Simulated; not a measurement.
# GeCP (quartet): relaxing a cheap start

Aim: relax a generated start of GeCP (quartet) and see which bonds hold.

Method: UKS PBE0/def2-TZVP; program: unnamed code, Gaussian basis.

### 1 Where the work starts

3 atoms, charge 0, spin multiplicity 4.

Atoms are counted from 1 here; the program's logs count them from 0.

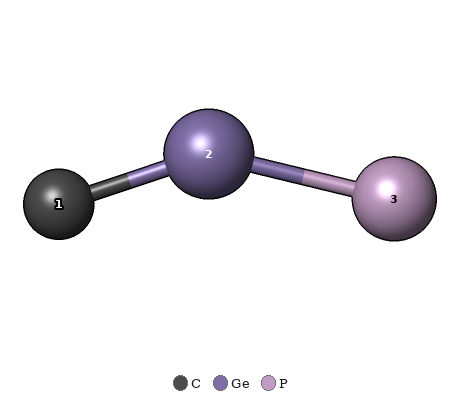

As it starts; carbon dark grey, germanium purple, phosphorus pink; atoms are numbered from 1 in the order of the file.

The start was built by rule and, where that kept it together, relaxed with GFN2-xTB. Sticks and bond lists go by distance. No spin-orbit coupling is included. 

### 2 The run

File in.yaml:

```yaml
crystal:
  periodic: [false, false, false]
  atoms:
    - {symbol: C, position_ang: [-2.154557, -0.352177, -0.003581]}
    - {symbol: Ge, position_ang: [-0.395307, 0.207407, 0.001647]}
    - {symbol: P, position_ang: [1.762552, -0.349849, -0.002474]}
basis:
  gaussian: {orbitals: def2-TZVP}
magnetization: {spin_polarized: true, initial_magnetization: 3}
hamiltonian: {xc: pbe0}
relax: {f_tol: 0.004, max_steps: 80}
```

Launch:

```bash
> dft run in.yaml --threads 1 --pin off --events-out ev --progress --plain --max-ram 2176MiB
```

The program printed, shortened:

```text
Functional definition: PBE0
  name "PBE0"
  cite "Adamo & Barone, J. Chem. Phys. 110, 6158 (1999) doi:10.1063/1.478522"
  cite "Perdew, Burke & Ernzerhof, Phys. Rev. Lett. 77, 3865 (1996) doi:10.1103/PhysRevLett.77.3865"
  parent pbe
[...]
863 factors; their error is unknown
[...]
mean field -66825.64785532 eV, -2455.7972626320 hartree, gradient 8.8e-6 eV, S^2 3.917146; 6 other end points of the search recorded, 0 dependent functions left out
[...]
reference -66825.64787831 eV, -2455.7972634769 hartree; 28, 25 occupied and 88, 91 virtual orbitals, 863 factors
relax step   1: F+E_penalty+E_count = -66825.64785532 eV  Δ(F+E_penalty+E_count) = +0.000e0 eV  max|allowed force component| = 9.188e-1 eV/Å  Δτ_max = 0.0000 Å  (235 SCF iters, accepted)
[...]
relax step   6: F+E_penalty+E_count = -66825.71580825 eV  Δ(F+E_penalty+E_count) = -9.854e-4 eV  max|allowed force component| = 3.243e-2 eV/Å  Δτ_max = 0.0270 Å  (58 SCF iters, accepted)
[...]
relax step   7: F+E_penalty+E_count = -66825.71589024 eV  Δ(F+E_penalty+E_count) = -8.199e-5 eV  max|allowed force component| = 1.320e-3 eV/Å  Δτ_max = 0.0076 Å  (56 SCF iters, accepted)
863 factors; their error is unknown
mean field -66825.71589024 eV, -2455.7997628691 hartree, gradient 1.9e-5 eV, S^2 3.994435; 4 other end points of the search recorded, 0 dependent functions left out
[...]
reference -66825.71591275 eV, -2455.7997636964 hartree; 28, 25 occupied and 88, 91 virtual orbitals, 863 factors
Total energy: -66825.71591275 eV, -2455.7997636964 hartree
Atom 0 at    -2.110023    -0.324597    -0.003335 Å, force    -0.001320     0.000283     0.000002 eV/Å
Atom 1 at    -0.368554     0.150069     0.001169 Å, force     0.000888    -0.000727    -0.000006 eV/Å
Atom 2 at     1.691265    -0.320091    -0.002242 Å, force     0.000433     0.000444     0.000004 eV/Å
Dipole moment:     0.067743     0.078977     0.000688 e Å
```

It took 2 min on 1 thread of Intel Xeon Platinum 8259CL at 2.50GHz, shared host; peak memory 0.43 GiB.

Step by step:

```tsv
step	energy from step 1 (eV)	largest force component (eV/Å)
1	0.0000	0.9188
2	-0.0470	0.5141
3	-0.0509	0.5914
4	-0.0662	0.0875
5	-0.0670	0.1864
6	-0.0680	0.0324
7	-0.0680	0.0013
```

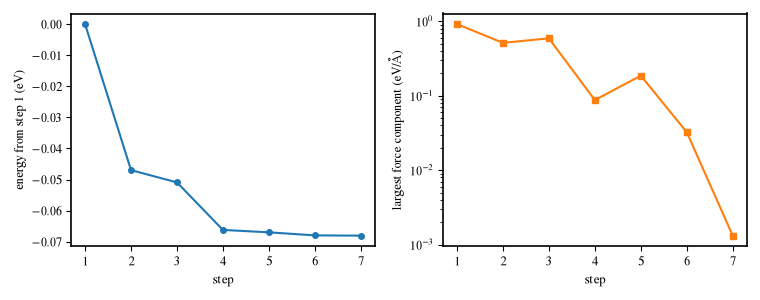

Energy and largest force along the relaxation.

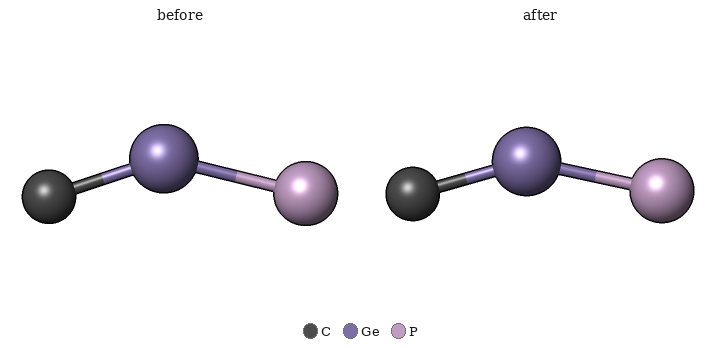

Before and after, at one scale.

Bond lengths before and after, largest changes first:

```tsv
bond	before (Å)	after (Å)	change (Å)
Ge2–P3	2.229	2.113	-0.116
C1–Ge2	1.846	1.805	-0.041
```

Mulliken charges at the end point, from the report:

```tsv
atom	value (e)
C1	-0.10
Ge2	0.21
P3	-0.11
```

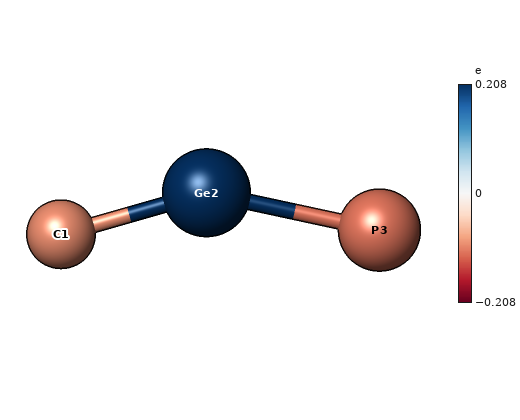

Mulliken charges at the end point, from the report, as colours on the atoms.

At the end: Bond lengths: C1–Ge2 1.805 Å, Ge2–P3 2.113 Å. Angles: C1–Ge2–P3 151.9°.

### 3 Results

| quantity | value |
| --- | --- |
| steps | 7 |
| energy gained | 0.068 eV |
| shift from the start (rms) | 0.065 Å |
| total energy | -66825.7159 eV |
| dipole moment | 0.50 D |
| ⟨S²⟩ | 3.994 |

What this shows: The bonds of the start are those of the end. Ge2–P3 went from 2.229 to 2.113 Å. The determinant is spin-contaminated (excess 0.24). No vibrations were run, so this is a stationary point, not a proven minimum, and this spin need not be the ground state's.
